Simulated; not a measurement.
Geometry relaxation, with input and output: Na4HCl5 (part 1 of 7)

Na4HCl5 (slab, 20 atoms in the cell), computed with DFT PBE, scalar-relativistic, plane waves, PAW, no spin polarisation.

The structure derives from an entry of the Crystallography Open Database. The input holds or restrains some coordinates. Forces given for the steps count only the free coordinates. It belongs to a series of runs on one base structure; here: 2 HCl a cell, tilted, over a top Na site.

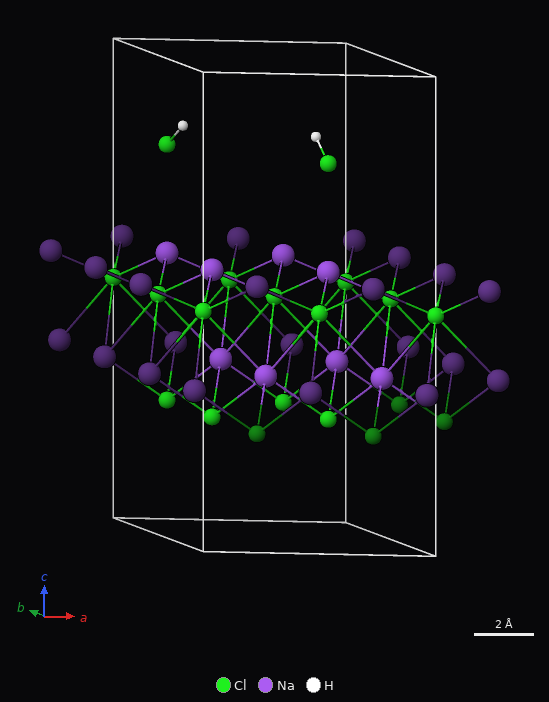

*The input geometry (ball-and-stick view of the cell of the calculation, with the vacuum cut short, seen slightly off an axis; neighbours outside the cell are drawn fainter). An atom can appear more than once, as a periodic image.*

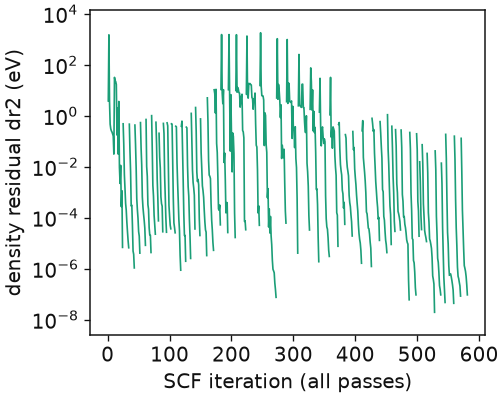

*Convergence of the self-consistent field: density residual dr2 against the SCF iteration. The dotted lines part the SCF passes of the relaxation: geometry steps, rejected trials and re-solves on a re-selected basis.*

The 52 passes take 4 to 27 iterations each, 581 in all.

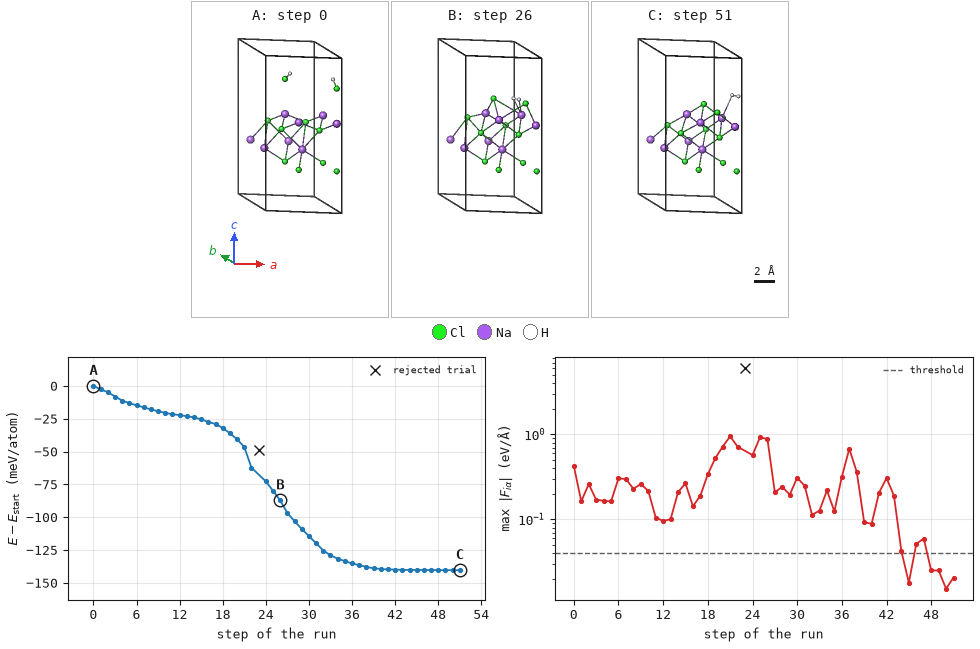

*Frames of the restrained relaxation (ball-and-stick view of the cell of the calculation, with the vacuum cut short (origin shifted), seen slightly off an axis) above the curves, on which the letters mark them (the first geometry is step 0 here and step 1 in the log).*

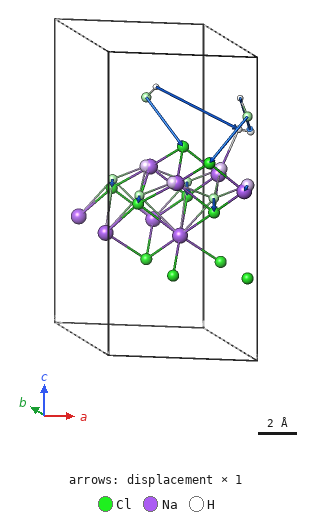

*Start (faint) and end (solid) with the displacements as blue arrows, at true length (ball-and-stick view of the cell of the calculation, with the vacuum cut short (origin shifted), seen slightly off an axis).*

The energy falls by 140 meV per atom in 51 geometry steps. The largest force component goes from 0.43 to 0.021 eV/Å. The line search rejected the trial step at point 23 (counted from 0) and went back. The largest move is that of H20, 5.01 Å. By element the largest moves are H 5.01 Å, Cl 3.39 Å, Na 0.37 Å. The cell doesn't change. Among the contacts that change: H18–H20 5.193 → 0.756 Å, Cl17–H18 1.283 → 5.330 Å, Na14–H20 5.731 → 2.707 Å, Na14–Cl19 5.523 → 2.639 Å. New bonds form: H18–H20 (5.19 → 0.76 Å), Na13–Cl17 (3.78 → 2.63 Å), Na14–Cl19 (5.52 → 2.64 Å), Na15–Cl17 (5.52 → 2.72 Å). Bonds break: Cl17–H18 (1.28 → 5.33 Å), Cl19–H20 (1.28 → 3.15 Å). Among the angles that change: Na13–Cl9–Na15 103.7° → 84.5°, Na5–Cl9–Na14 158.8° → 177.1°, Na6–Cl9–Na13 158.8° → 175.7°. (Atoms are counted from 1 in the order of the input.)

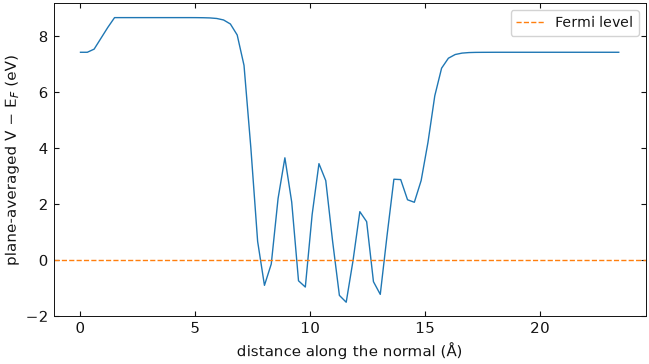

*Plane average of the electrostatic potential energy of an electron across the cell, from the Fermi level.*

The vacuum level lies 7.43 eV above the Fermi level on the upper side and 8.67 eV on the lower.

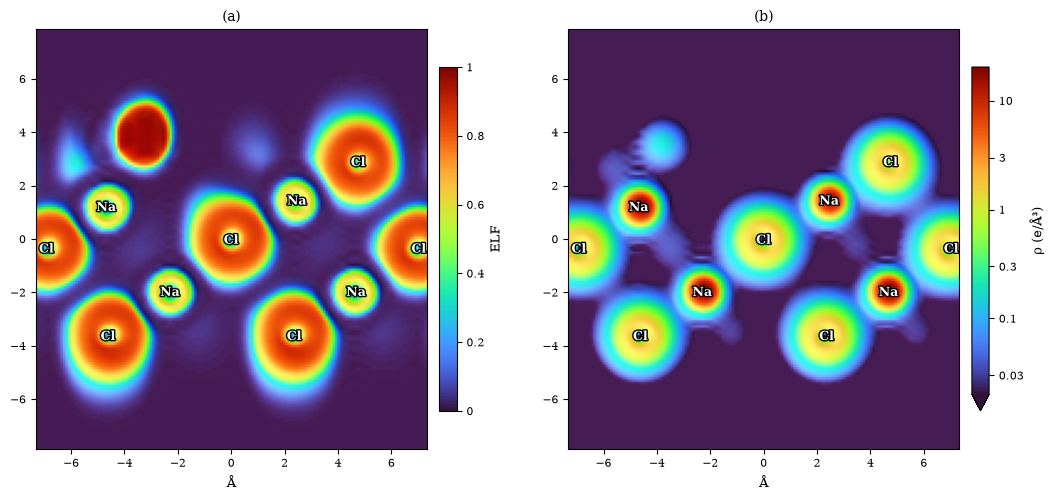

*(a) electron localisation function; (b) valence pseudo-density on the (110) plane of the calculation cell, a cut from vacuum to vacuum.*

The section cuts through Cl and Na sites. Na–Cl (2.73 Å): the density is about 0.16 e/Å³ at the midpoint; the ELF is about 0.40 at the midpoint (a polar contact without a shared pair, in a metal). Na–Cl (2.85 Å): ρ is about 0.13 e/Å³ halfway, with its minimum of 0.08 e/Å³ about 1.2 Å from Na; the ELF is about 0.40 at the midpoint; a polar contact without a shared pair, in a metal. Na–Cl (2.87 Å): the density is about 0.12 e/Å³ at the midpoint; the ELF is about 0.40 at the midpoint; no shared pair; the contact is polar. Na–Cl (3.02 Å): the density is about 0.09 e/Å³ at the midpoint, with its minimum of 0.05 e/Å³ about 1.2 Å from Na; the ELF is about 0.35 at the midpoint; no shared pair; the contact is polar. The density dies away to nearly zero in the vacuum. The strong features right at Na lie inside the PAW spheres (semicore, d or f shells) and say nothing about bonding. Core electrons are frozen (PAW), so the fields are smoothed inside the atomic spheres.

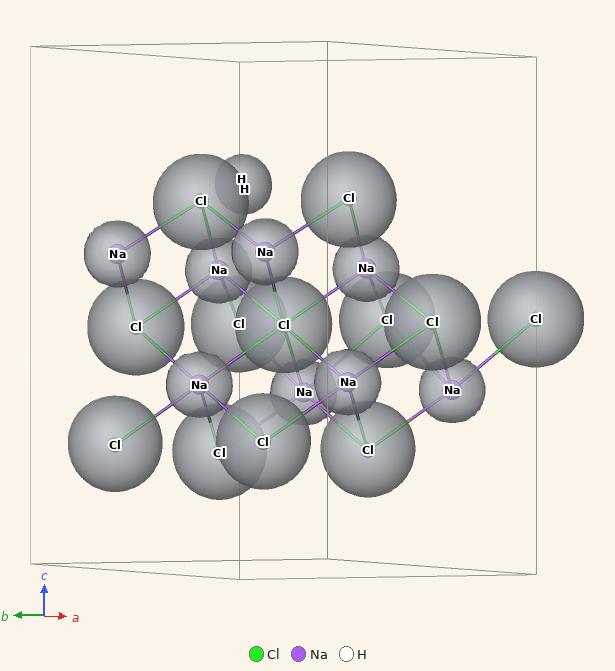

*Isosurface of the valence electron density at 0.2 e/Å³ (grey), seen at an oblique angle. Sticks mark near contacts.*

At this value the density breaks into separate islands; it holds about 85 % of the electrons treated as valence (semicore included). It is pinched off along the Na–Cl (2.63 Å), Na–Cl (2.71 Å) and Na–Cl (2.79 Å) contacts. On the grid the lowest density along these lines, outside the cores, is 1.8 e/Å³ (H–H, 0.76 Å), 0.14 e/Å³ (Na–Cl, 2.63 Å), 0.11 e/Å³ (Na–Cl, 2.71 Å) and 0.09 e/Å³ (Na–Cl, 2.79 Å).

The input and output of the run follow.

Input:
```yaml
crystal:
  lattice:
    - [8.0547591285, 0.0, 0.0]
    - [-4.0273795643, 6.9756260266, 0.0]
    - [0.0, 0.0, 23.7167124665]
  atoms:
    - { symbol: Cl, position: [0.1666666667, 0.3333333333, 0.3373148792] }
    - { symbol: Cl, position: [0.1666666667, 0.8333333333, 0.3373148792] }
    - { symbol: Cl, position: [0.6666666667, 0.3333333333, 0.3373148792] }
    - { symbol: Cl, position: [0.6666666667, 0.8333333333, 0.3373148792] }
    - { symbol: Na, position: [0.3333333333, 0.1666666667, 0.4066402895] }
    - { symbol: Na, position: [0.3333333333, 0.6666666667, 0.4066402895] }
    - { symbol: Na, position: [0.8333333333, 0.1666666667, 0.4066402895] }
    - { symbol: Na, position: [0.8333333333, 0.6666666667, 0.4066402895] }
    - { symbol: Cl, position: [0.5, 0.5, 0.5078759926] }
    - { symbol: Cl, position: [0.5, 0.0, 0.5078759926] }
    - { symbol: Cl, position: [0.0, 0.5, 0.5078759926] }
    - { symbol: Cl, position: [0.0, 0.0, 0.5078759926] }
    - { symbol: Na, position: [0.6666666667, 0.3333333333, 0.5530209003] }
    - { symbol: Na, position: [0.6666666667, 0.8333333333, 0.5530209003] }
    - { symbol: Na, position: [0.1666666667, 0.3333333333, 0.5530209003] }
    - { symbol: Na, position: [0.1666666667, 0.8333333333, 0.5530209003] }
    - { symbol: Cl, position: [0.6666666667, 0.3333333333, 0.7124021807] }
    - { symbol: H, position: [0.6617556018, 0.4568458349, 0.7454674717] }
    - { symbol: Cl, position: [1.1666666667, 0.8333333333, 0.7124021807] }
    - { symbol: H, position: [1.1915986413, 0.7216227046, 0.7454674717] }
basis:
  ecutwfc: 420
kpoints:
  mp_grid: { grid: [2, 2, 1] }
hamiltonian:
  xc: pbe
scf:
  occupations: { method: gaussian, width: 0.05 }
output:
  forces: true
  eigenvalues: true
  write_density: true
  write_potential: true
  elf: true
  volumetric_format: npy
relax:
  adjacent_minimum: "off"
  f_tol: 0.04
  max_steps: 100
  constraints: [{ sites: [0, 1, 2, 3, 4, 5, 6, 7] }]
efield:
  axis: 3
  dipole_correction: true
  ramp_width: 0.04
```

Command:
```bash
dft run input.yaml --threads 4 --pin off --max-ram 10240MiB --backend cpu --events-out ev --progress --plain --runs-dir out
```

Log:
```
Engine: dft, aarch64-unknown-linux-gnu
Pseudopotentials: kind: paw
Pseudopotential: Cl, paw, valence charge 7, recommended cutoff 420 eV (normal), Cl.paw
Pseudopotential: Na, paw, valence charge 9, recommended cutoff 420 eV (normal), Na.paw
Pseudopotential: H, paw, valence charge 1, recommended cutoff 420 eV (normal), H.paw
Functional definition: PBE
  parameter kappa = 0.804
  parameter beta = 0.06672455060314922
  exchange = pbe_x(kappa = kappa, mu = beta*pi^2/3)
  correlation = pbe_c(beta = beta)
Crystal: 20 atoms, lattice volume = 1332.571 Å³
Basis set: ecut = 420 eV, 26077 PW (Γ), exchange–correlation on 108×108×320 points (8 copies of the dense FFT grid, shifted against one another)
Bands: 92, of which v1, the nominal top of the filled ones, is band 72 counted from 1 (71 counted from 0)
Symmetry: 1 space group operations
Space group: P1 (ITA 1), of the structure as read, at distance tolerance 1.1e-4 Å
k-points: 4
Non-local potential: Cl, projectors of the file, l = 0: 2, l = 1: 2, l = 2: 2
Non-local potential: Na, projectors of the file, l = 0: 3, l = 1: 2, l = 2: 1
Non-local potential: H, projectors of the file, l = 0: 2, l = 1: 1
PAW form: soft (Blöchl's): semilocal exchange-correlation on the pseudo side does not see the compensation charge
PAW one-centre angular grid: Cl, 110 points (default); XC on 64 Gauss nodes
PAW one-centre angular grid: Na, 110 points (default); XC on 64 Gauss nodes
PAW one-centre angular grid: H, 110 points (default); XC on 64 Gauss nodes
Initial density: superposition of atomic densities (neutral atoms: chi_scale 0, normalization atom), corrected by the library's trained network
Initial wavefunctions: pseudopotential atomic-orbital guess
Functional: x = pbe(κ = 0.804, μ = 0.2195149727645171), c = pbe(β = 0.06672455060314922)
```

Cost: the PBE relaxation behind this (20 atoms in its input) took 9.6 min of wall time on 4 threads of Arm Neoverse V1, with a peak memory of 2.4 GiB. The host was shared, so the time is rough. The program was a development build.
